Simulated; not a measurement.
# Geometry relaxation of Ni (part 1 of 2)

The run: geometry relaxation of Ni (1 atom in the cell). Method and program: DFT PBEsol, scalar-relativistic, plane waves, PAW, spin-polarised.

The structure was made by swapping elements on the sites of another compound; it need not be a known phase. It belongs to a series of runs on one base structure; here: Sr -> Ni on all its sites, cell and atoms relaxed. Figures and captions count atoms from 1; the log counts them from 0 in places.

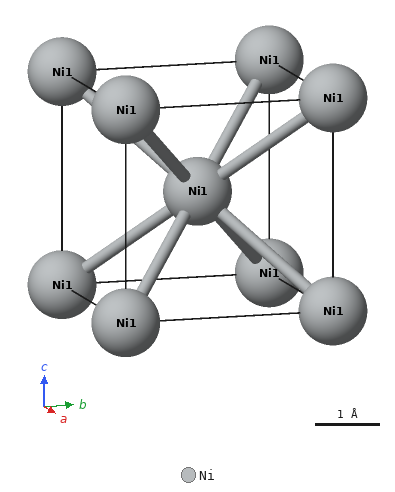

Figure 1. The input geometry (ball-and-stick view of the cell 2 times as large as that of the calculation, set on its symmetry axes, seen slightly off an axis; atoms are numbered from 1 in the order of the input). An atom can appear more than once, as a periodic image.

**The input**
```yaml
crystal:
  lattice:
    - [-1.7095779229, 1.7095779229, 1.7095779229]
    - [1.7095779229, -1.7095779229, 1.7095779229]
    - [1.7095779229, 1.7095779229, -1.7095779229]
  atoms:
    - { symbol: Ni, position: [0.0, 0.0, 0.0], spin: 0.92 }
basis:
  ecutwfc: 420
kpoints:
  mp_grid: { grid: [8, 8, 8] }
hamiltonian:
  xc: pbesol
scf:
  occupations: { method: gaussian, width: 0.1 }
output:
  forces: true
  stress: true
  eigenvalues: true
  populations: true
magnetization:
  spin_polarized: true
relax:
  adjacent_minimum: "off"
  f_tol: 0.05
  max_steps: 60
  cell: { stress_tol: 0.5 }
```

Machine: 1 thread of Intel Xeon (Sapphire Rapids), 16 GiB of memory available, shared host.

Launch command:
```bash
dft run input.yaml --threads 1 --pin off --max-ram 2560MiB --backend cpu --events-out ev --progress --plain --runs-dir out
```

**Output**
```
Engine: dft, x86_64-unknown-linux-gnu
Pseudopotentials: kind: paw
Pseudopotential: Ni, paw, valence charge 18, recommended cutoff 420 eV (normal), Ni.paw
Functional definition: PBEsol
  exchange = pbesol_x
  correlation = pbesol_c
Crystal: 1 atoms, lattice volume = 19.986 Å³
Basis set: ecut = 420 eV, 381 PW (Γ), exchange–correlation on 40×40×40 points (8 copies of the dense FFT grid, shifted against one another)
Bands: 14, of which v1, the nominal top of the filled ones, is band 9 counted from 1 (8 counted from 0)
Symmetry: 48 space group operations
Space group: Im-3m (ITA 229), of the structure as read, at distance tolerance 2.7e-5 Å
Magnetic group: BNS 229.140 (UNI 1642), of the structure as read, at distance tolerance 2.7e-5 Å
k-points: 29 of 512
Non-local potential: Ni, projectors of the file, l = 0: 3, l = 1: 2, l = 2: 3, l = 3: 1
PAW form: soft (Blöchl's): semilocal exchange-correlation on the pseudo side does not see the compensation charge
PAW frozen core: Ni, regenerated for the run's functional, and the local potential with it (the file was generated under x = pbe(κ = 0.804, μ = 0.2195149727645171), c = pbe(β = 0.06672455060314922))
PAW one-centre angular grid: Ni, 590 points (default); XC on 64 Gauss nodes
Initial density: superposition of atomic densities (chi_scale 0.1, normalization cell)
Starting moments: Σ|m| = 0.92 μB on 1 of 1 site
Initial wavefunctions: pseudopotential atomic-orbital guess
Functional: x = pbesol(κ = 0.804, μ = 0.12345679012345678), c = pbesol(β = 0.046)
iter 1 solved again at ethr=1.08e-3 eV; its pass at ethr=3.10e-3 eV (dr2=1.94e-1 eV) is discarded
SCF iter   1: F=—  HF=-5802.261675 eV  |F-HF|=—  |Δ(HF+E_count)|=         —  Δρ=3.00e-2 (↑3.00e-2 ↓1.48e-2)  dr2=1.94e-1  dr2_m=1.62e-2  M=0.835 μB ∫|m|=0.941 μB  β_m=0.30  ethr=1.08e-3  ⟨swp⟩=1.0  Hψ=5253  notcnv=0
Mixer restart at iter 1: flushing history
preconditioner: auto → Kerker (q_TF=auto, 2.681 Å⁻¹)  [metal: Δε(μ)=0.004 eV  Ē_g=10.739 eV  σ=0.100 eV  W_gap=0.02  n_scr=12 (ndim 8)  ℏωp=26.3 eV  f_vac=0.000  D(μ)=5.24/eV (n_scr^D=134)]
spin=Collinear: Kerker preconditioning applied to the charge; magnetization (m = ρ↑ − ρ↓) channel mixes plain (no charge-response kernel on spin).
SCF iter   2: F=—  HF=-5802.654280 eV  |F-HF|=—  |Δ(HF+E_count)|=         —  Δρ=1.91e-2 (↑1.91e-2 ↓1.52e-2)  dr2=1.32e-1  dr2_m=3.26e-3  M=0.796 μB ∫|m|=0.913 μB  β_m=0.30  ethr=1.08e-3  ⟨swp⟩=2.6  Hψ=1259  notcnv=0
Mixer restart at iter 2: flushing history
SCF iter   3: F=—  HF=-5802.891754 eV  |F-HF|=—  |Δ(HF+E_count)|=   2.37e-1  Δρ=1.50e-2 (↑1.50e-2 ↓1.37e-2)  dr2=1.06e-1  dr2_m=1.73e-3  M=0.787 μB ∫|m|=0.909 μB  β_m=0.42  ethr=7.35e-4  ⟨swp⟩=2.0  Hψ=1219  notcnv=0
SCF iter   4: F=—  HF=-5803.210939 eV  |F-HF|=—  |Δ(HF+E_count)|=   3.19e-1  Δρ=4.21e-3 (↑4.21e-3 ↓3.70e-3)  dr2=1.17e-2  dr2_m=4.32e-4  M=0.785 μB ∫|m|=0.913 μB  β_m=0.65  ethr=5.88e-4  ⟨swp⟩=2.6  Hψ=1493  notcnv=0  defer=1
SCF iter   5: F=—  HF=-5803.212055 eV  |F-HF|=—  |Δ(HF+E_count)|=   1.12e-3  Δρ=2.40e-3 (↑2.29e-3 ↓2.40e-3)  dr2=3.85e-3  dr2_m=9.82e-5  M=0.785 μB ∫|m|=0.913 μB  β_m=0.73  ethr=6.51e-5  ⟨swp⟩=2.0  Hψ=1458  notcnv=0  defer=2
SCF iter   6: F=—  HF=-5803.214474 eV  |F-HF|=—  |Δ(HF+E_count)|=   2.42e-3  Δρ=3.78e-3 (↑3.40e-3 ↓3.78e-3)  dr2=4.88e-3  dr2_m=9.97e-6  M=0.785 μB ∫|m|=0.917 μB  β_m=0.63  ethr=2.14e-5  ⟨swp⟩=2.3  Hψ=1525  notcnv=0  defer=15
SCF iter   7: F=—  HF=-5803.213472 eV  |F-HF|=—  |Δ(HF+E_count)|=   1.00e-3  Δρ=5.35e-4 (↑4.86e-4 ↓5.35e-4)  dr2=1.47e-4  dr2_m=1.34e-5  M=0.785 μB ∫|m|=0.917 μB  β_m=0.71  ethr=2.14e-5  ⟨swp⟩=2.3  Hψ=1354  notcnv=0  defer=2
SCF iter   8: F=—  HF=-5803.213572 eV  |F-HF|=—  |Δ(HF+E_count)|=   1.00e-4  Δρ=1.95e-4 (↑1.08e-4 ↓1.95e-4)  dr2=7.06e-6  dr2_m=1.28e-6  M=0.785 μB ∫|m|=0.917 μB  β_m=0.84  ethr=8.15e-7  ⟨swp⟩=2.1  Hψ=1106  notcnv=0  defer=2
SCF iter   9: F=—  HF=-5803.213576 eV  |F-HF|=—  |Δ(HF+E_count)|=   3.52e-6  Δρ=9.45e-5 (↑9.45e-5 ↓5.12e-5)  dr2=3.87e-6  dr2_m=2.41e-7  M=0.785 μB ∫|m|=0.918 μB  β_m=0.92  ethr=3.92e-8  ⟨swp⟩=2.6  Hψ=1314  notcnv=0  defer=2
SCF iter  10: F=—  HF=-5803.213577 eV  |F-HF|=—  |Δ(HF+E_count)|=   8.47e-7  Δρ=1.37e-5 (↑1.37e-5 ↓8.54e-6)  dr2=6.74e-8  dr2_m=9.53e-9  M=0.785 μB ∫|m|=0.918 μB  β_m=0.96  ethr=2.15e-8  ⟨swp⟩=2.1  Hψ=1005  notcnv=0  defer=2
SCF iter  11: F=—  HF=-5803.213577 eV  |F-HF|=—  |Δ(HF+E_count)|=   1.96e-8  Δρ=2.61e-6 (↑1.75e-6 ↓2.61e-6)  dr2=1.98e-9  dr2_m=7.37e-11  M=0.785 μB ∫|m|=0.918 μB  β_m=0.98  ethr=3.74e-10  ⟨swp⟩=2.0  Hψ=1067  notcnv=0  defer=2
SCF iter  12: F=-5803.213577 eV  HF=-5803.213577 eV  |F-HF|=4.55e-11  |Δ(HF+E_count)|=  3.73e-10  Δρ=3.13e-7 (↑3.08e-7 ↓3.13e-7)  dr2=4.85e-11  dr2_m=9.11e-13  M=0.785 μB ∫|m|=0.918 μB  ethr=1.10e-11  ⟨swp⟩=3.2  Hψ=2641  notcnv=0
SCF 1 converged in 12 iterations: F = -5803.213577 eV  dr2 = 4.85e-11
  greatest PAW one-centre occupation: 1.002 electrons in one spin orbital (limit 2), on the Ni atom at site 0 (counted from 0), in its partial waves of l = 1
relax step   1: F+E_penalty+E_count = -5803.21357673 eV  Δ(F+E_penalty+E_count) = +0.000e0 eV  max|allowed force component| = 0.000e0 eV/Å  Δτ_max = 0.0000 Å  P = -29.117 GPa  Ω = 19.986 Å³  (12 SCF iters, dr2 threshold 1.00e-7 eV, accepted)
Crystal: 1 atoms, lattice volume = 17.203 Å³
Basis set: ecut = 420 eV, 321 PW (Γ), exchange–correlation on 40×40×40 points (8 copies of the dense FFT grid, shifted against one another)
Initial density: handed on by an earlier stage of this run
Starting moments: Σ|m| = 0.92 μB on 1 of 1 site; this step starts from the density that it was given
Initial wavefunctions: those handed on with the density
iter 1 solved again at ethr=2.24e-5 eV; its pass at ethr=3.10e-3 eV (dr2=4.03e-3 eV) is discarded
SCF iter   1: F=—  HF=-5803.751897 eV  |F-HF|=—  |Δ(HF+E_count)|=         —  Δρ=4.89e-3 (↑4.89e-3 ↓3.21e-3)  dr2=4.15e-3  dr2_m=2.90e-4  M=0.783 μB ∫|m|=0.885 μB  β_m=0.65  ethr=2.24e-5  ⟨swp⟩=2.0  Hψ=5714  notcnv=0
preconditioner: auto → none  [metal: Δε(μ)=0.030 eV  Ē_g=12.287 eV  σ=0.100 eV  W_gap=0.16  n_scr=0 (ndim 8)  ℏωp=28.3 eV  f_vac=0.000  D(μ)=3.10/eV (n_scr^D=54)]
SCF iter   2: F=—  HF=-5803.752726 eV  |F-HF|=—  |Δ(HF+E_count)|=   8.30e-4  Δρ=3.59e-3 (↑3.59e-3 ↓3.48e-3)  dr2=5.07e-3  dr2_m=1.82e-5  M=0.783 μB ∫|m|=0.889 μB  β_m=0.33  ethr=2.24e-5  ⟨swp⟩=2.0  Hψ=1585  notcnv=0
SCF iter   3: F=—  HF=-5803.750759 eV  |F-HF|=—  |Δ(HF+E_count)|=   1.97e-3  Δρ=1.30e-3 (↑1.30e-3 ↓1.05e-3)  dr2=2.80e-4  dr2_m=3.26e-5  M=0.784 μB ∫|m|=0.889 μB  β_m=0.46  ethr=2.24e-5  ⟨swp⟩=2.2  Hψ=1434  notcnv=0
SCF iter   4: F=—  HF=-5803.750926 eV  |F-HF|=—  |Δ(HF+E_count)|=   1.67e-4  Δρ=5.76e-4 (↑7.28e-5 ↓5.76e-4)  dr2=3.43e-5  dr2_m=1.24e-5  M=0.784 μB ∫|m|=0.893 μB  β_m=0.73  ethr=1.56e-6  ⟨swp⟩=2.0  Hψ=1185  notcnv=0
SCF iter   5: F=—  HF=-5803.750968 eV  |F-HF|=—  |Δ(HF+E_count)|=   4.21e-5  Δρ=1.62e-4 (↑2.06e-5 ↓1.62e-4)  dr2=3.23e-6  dr2_m=1.03e-6  M=0.784 μB ∫|m|=0.895 μB  β_m=0.78  ethr=1.91e-7  ⟨swp⟩=2.2  Hψ=1079  notcnv=0
SCF iter   6: F=—  HF=-5803.750978 eV  |F-HF|=—  |Δ(HF+E_count)|=   9.40e-6  Δρ=3.57e-5 (↑2.73e-5 ↓3.57e-5)  dr2=5.04e-7  dr2_m=3.98e-9  M=0.784 μB ∫|m|=0.895 μB  β_m=0.89  ethr=1.79e-8  ⟨swp⟩=2.0  Hψ=1112  notcnv=0
SCF iter   7: F=—  HF=-5803.750979 eV  |F-HF|=—  |Δ(HF+E_count)|=   1.02e-6  Δρ=1.09e-5 (↑1.05e-5 ↓1.09e-5)  dr2=5.31e-8  dr2_m=5.83e-11  M=0.784 μB ∫|m|=0.895 μB  β_m=0.95  ethr=2.80e-9  ⟨swp⟩=2.1  Hψ=1139  notcnv=0
SCF iter   8: F=-5803.750979 eV  HF=-5803.750979 eV  |F-HF|=2.03e-9  |Δ(HF+E_count)|=   8.10e-8  Δρ=2.31e-6 (↑2.18e-6 ↓2.31e-6)  dr2=2.34e-9  dr2_m=3.12e-12  M=0.784 μB ∫|m|=0.895 μB  ethr=2.95e-10  ⟨swp⟩=2.7  Hψ=2960  notcnv=0
SCF 2 converged in 8 iterations: F = -5803.750979 eV  dr2 = 2.34e-9
relax step   2: F+E_penalty+E_count = -5803.75097865 eV  Δ(F+E_penalty+E_count) = -5.374e-1 eV  max|allowed force component| = 0.000e0 eV/Å  Δτ_max = 0.0000 Å  P = -32.446 GPa  Ω = 17.203 Å³  energy of the carried Pulay correction = +5.342e-4 eV  (8 SCF iters, dr2 threshold 1.00e-7 eV, accepted)
Crystal: 1 atoms, lattice volume = 14.692 Å³
iter 1 solved again at ethr=1.46e-4 eV; its pass at ethr=3.10e-3 eV (dr2=2.63e-2 eV) is discarded
SCF iter   1: F=—  HF=-5804.276662 eV  |F-HF|=—  |Δ(HF+E_count)|=         —  Δρ=1.07e-2 (↑1.07e-2 ↓7.60e-3)  dr2=2.59e-2  dr2_m=5.43e-4  M=0.776 μB ∫|m|=0.860 μB  β_m=0.30  ethr=1.46e-4  ⟨swp⟩=1.4  Hψ=5647  notcnv=0
preconditioner: auto → none  [metal: Δε(μ)=0.017 eV  Ē_g=13.609 eV  σ=0.100 eV  W_gap=0.10  n_scr=0 (ndim 8)  ℏωp=30.6 eV  f_vac=0.000  D(μ)=2.84/eV (n_scr^D=54)]
SCF iter   2: F=—  HF=-5804.266498 eV  |F-HF|=—  |Δ(HF+E_count)|=   1.02e-2  Δρ=2.15e-3 (↑1.04e-3 ↓2.15e-3)  dr2=2.54e-4  dr2_m=2.41e-4  M=0.775 μB ∫|m|=0.860 μB  β_m=0.29  ethr=1.44e-4  ⟨swp⟩=2.1  Hψ=1373  notcnv=0
SCF iter   3: F=—  HF=-5804.266485 eV  |F-HF|=—  |Δ(HF+E_count)|=   1.31e-5  Δρ=1.67e-3 (↑1.67e-3 ↓9.02e-4)  dr2=1.66e-4  dr2_m=1.38e-4  M=0.774 μB ∫|m|=0.861 μB  β_m=0.51  ethr=1.41e-6  ⟨swp⟩=2.0  Hψ=1488  notcnv=0
SCF iter   4: F=—  HF=-5804.266557 eV  |F-HF|=—  |Δ(HF+E_count)|=   7.25e-5  Δρ=5.26e-4 (↑5.25e-4 ↓5.26e-4)  dr2=6.48e-6  dr2_m=3.20e-5  M=0.772 μB ∫|m|=0.860 μB  β_m=0.76  ethr=9.20e-7  ⟨swp⟩=2.2  Hψ=1291  notcnv=0
SCF iter   5: F=—  HF=-5804.266758 eV  |F-HF|=—  |Δ(HF+E_count)|=   2.01e-4  Δρ=4.38e-4 (↑1.25e-4 ↓4.38e-4)  dr2=1.21e-5  dr2_m=9.72e-6  M=0.769 μB ∫|m|=0.859 μB  β_m=0.88  ethr=3.60e-8  ⟨swp⟩=2.0  Hψ=1351  notcnv=0
SCF iter   6: F=—  HF=-5804.266750 eV  |F-HF|=—  |Δ(HF+E_count)|=   7.63e-6  Δρ=3.21e-4 (↑2.79e-4 ↓3.21e-4)  dr2=3.34e-5  dr2_m=2.17e-7  M=0.763 μB ∫|m|=0.853 μB  β_m=0.88  ethr=3.60e-8  ⟨swp⟩=2.9  Hψ=1494  notcnv=0
SCF iter   7: F=—  HF=-5804.266799 eV  |F-HF|=—  |Δ(HF+E_count)|=   4.85e-5  Δρ=1.18e-4 (↑2.94e-5 ↓1.18e-4)  dr2=1.83e-6  dr2_m=3.46e-7  M=0.766 μB ∫|m|=0.855 μB  β_m=0.94  ethr=3.60e-8  ⟨swp⟩=2.0  Hψ=1367  notcnv=0
SCF iter   8: F=—  HF=-5804.266801 eV  |F-HF|=—  |Δ(HF+E_count)|=   2.34e-6  Δρ=7.32e-6 (↑7.32e-6 ↓4.11e-6)  dr2=1.23e-8  dr2_m=4.81e-10  M=0.766 μB ∫|m|=0.856 μB  β_m=0.97  ethr=1.02e-8  ⟨swp⟩=2.5  Hψ=1304  notcnv=0
SCF iter   9: F=-5804.266801 eV  HF=-5804.266801 eV  |F-HF|=1.91e-8  |Δ(HF+E_count)|=   2.32e-8  Δρ=1.23e-5 (↑3.58e-6 ↓1.23e-5)  dr2=2.26e-8  dr2_m=2.91e-9  M=0.766 μB ∫|m|=0.856 μB  ethr=6.85e-11  ⟨swp⟩=2.6  Hψ=2761  notcnv=0
SCF 3 converged in 9 iterations: F = -5804.266801 eV  dr2 = 2.26e-8
relax step   3: F+E_penalty+E_count = -5804.26680117 eV  Δ(F+E_penalty+E_count) = -5.158e-1 eV  max|allowed force component| = 0.000e0 eV/Å  Δτ_max = 0.0000 Å  P = -32.463 GPa  Ω = 14.692 Å³  energy of the carried Pulay correction = +1.090e-3 eV  (9 SCF iters, dr2 threshold 1.00e-7 eV, accepted)
Crystal: 1 atoms, lattice volume = 12.437 Å³
Basis set: ecut = 420 eV, 225 PW (Γ), exchange–correlation on 40×40×40 points (8 copies of the dense FFT grid, shifted against one another)
iter 1 solved again at ethr=4.36e-4 eV; its pass at ethr=3.10e-3 eV (dr2=7.85e-2 eV) is discarded
SCF iter   1: F=—  HF=-5804.708554 eV  |F-HF|=—  |Δ(HF+E_count)|=         —  Δρ=2.70e-2 (↑2.70e-2 ↓7.60e-3)  dr2=7.81e-2  dr2_m=1.38e-2  M=0.696 μB ∫|m|=0.764 μB  β_m=0.30  ethr=4.36e-4  ⟨swp⟩=1.0  Hψ=5934  notcnv=0
preconditioner: auto → none  [metal: Δε(μ)=0.016 eV  Ē_g=15.164 eV  σ=0.100 eV  W_gap=0.09  n_scr=0 (ndim 8)  ℏωp=33.3 eV  f_vac=0.000  D(μ)=2.79/eV (n_scr^D=54)]
SCF iter   2: F=—  HF=-5804.684663 eV  |F-HF|=—  |Δ(HF+E_count)|=   2.39e-2  Δρ=2.55e-2 (↑1.16e-2 ↓2.55e-2)  dr2=1.49e-2  dr2_m=3.82e-2  M=0.618 μB ∫|m|=0.695 μB  β_m=0.30  ethr=4.34e-4  ⟨swp⟩=2.6  Hψ=1403  notcnv=0
SCF iter   3: F=—  HF=-5804.684699 eV  |F-HF|=—  |Δ(HF+E_count)|=   3.62e-5  Δρ=1.45e-2 (↑1.45e-2 ↓1.31e-2)  dr2=2.16e-4  dr2_m=2.17e-2  M=0.621 μB ∫|m|=0.699 μB  β_m=0.10  ethr=8.30e-5  ⟨swp⟩=2.5  Hψ=1612  notcnv=0  defer=4
SCF iter   4: F=—  HF=-5804.686226 eV  |F-HF|=—  |Δ(HF+E_count)|=   1.53e-3  Δρ=1.19e-2 (↑1.19e-2 ↓9.21e-3)  dr2=6.09e-4  dr2_m=1.26e-2  M=0.612 μB ∫|m|=0.691 μB  β_m=0.32  ethr=1.20e-6  ⟨swp⟩=2.1  Hψ=1352  notcnv=0  defer=5
SCF iter   5: F=—  HF=-5804.687671 eV  |F-HF|=—  |Δ(HF+E_count)|=   1.45e-3  Δρ=9.65e-4 (↑9.65e-4 ↓5.26e-4)  dr2=7.34e-5  dr2_m=4.45e-5  M=0.597 μB ∫|m|=0.678 μB  β_m=0.64  ethr=1.20e-6  ⟨swp⟩=2.4  Hψ=1305  notcnv=0  defer=7
SCF iter   6: F=—  HF=-5804.687706 eV  |F-HF|=—  |Δ(HF+E_count)|=   3.47e-5  Δρ=2.30e-3 (↑1.94e-3 ↓2.30e-3)  dr2=1.07e-5  dr2_m=5.10e-4  M=0.595 μB ∫|m|=0.676 μB  β_m=0.82  ethr=4.08e-7  ⟨swp⟩=2.0  Hψ=1348  notcnv=0  defer=7
SCF iter   7: F=—  HF=-5804.687668 eV  |F-HF|=—  |Δ(HF+E_count)|=   3.82e-5  Δρ=3.98e-4 (↑3.98e-4 ↓1.43e-4)  dr2=2.17e-5  dr2_m=2.18e-6  M=0.596 μB ∫|m|=0.677 μB  β_m=0.91  ethr=5.96e-8  ⟨swp⟩=2.1  Hψ=1190  notcnv=0  defer=7
SCF iter   8: F=—  HF=-5804.687668 eV  |F-HF|=—  |Δ(HF+E_count)|=   7.16e-7  Δρ=2.38e-4 (↑4.03e-5 ↓2.38e-4)  dr2=4.58e-6  dr2_m=1.64e-6  M=0.596 μB ∫|m|=0.677 μB  β_m=0.96  ethr=5.96e-8  ⟨swp⟩=1.7  Hψ=931  notcnv=0  defer=7
SCF iter   9: F=—  HF=-5804.687668 eV  |F-HF|=—  |Δ(HF+E_count)|=   1.91e-7  Δρ=3.20e-5 (↑1.30e-5 ↓3.20e-5)  dr2=3.23e-8  dr2_m=5.62e-8  M=0.596 μB ∫|m|=0.677 μB  β_m=0.98  ethr=2.54e-8  ⟨swp⟩=2.1  Hψ=1038  notcnv=0  defer=7
SCF iter  10: F=-5804.687668 eV  HF=-5804.687668 eV  |F-HF|=5.05e-10  |Δ(HF+E_count)|=   2.25e-9  Δρ=1.44e-6 (↑1.19e-6 ↓1.44e-6)  dr2=4.54e-10  dr2_m=3.89e-12  M=0.596 μB ∫|m|=0.677 μB  ethr=1.79e-10  ⟨swp⟩=3.7  Hψ=3513  notcnv=0
SCF 4 converged in 10 iterations: F = -5804.687668 eV  dr2 = 4.54e-10
  greatest PAW one-centre occupation: 1.001 electrons in one spin orbital (limit 2), on the Ni atom at site 0 (counted from 0), in its partial waves of l = 1
relax step   4: F+E_penalty+E_count = -5804.68766821 eV  Δ(F+E_penalty+E_count) = -4.209e-1 eV  max|allowed force component| = 0.000e0 eV/Å  Δτ_max = 0.0000 Å  P = -25.069 GPa  Ω = 12.437 Å³  energy of the carried Pulay correction = +1.663e-3 eV  (10 SCF iters, dr2 threshold 1.00e-7 eV, accepted)
Crystal: 1 atoms, lattice volume = 10.426 Å³
Basis set: ecut = 420 eV, 201 PW (Γ), exchange–correlation on 40×40×40 points (8 copies of the dense FFT grid, shifted against one another)
iter 1 solved again at ethr=9.05e-4 eV; its pass at ethr=3.10e-3 eV (dr2=1.63e-1 eV) is discarded
```

The PBEsol cell relaxation behind this took 7.8 s of wall time on one thread of Intel Xeon Platinum 8488C (Sapphire Rapids). The machine was shared with other jobs. The program was a development build.
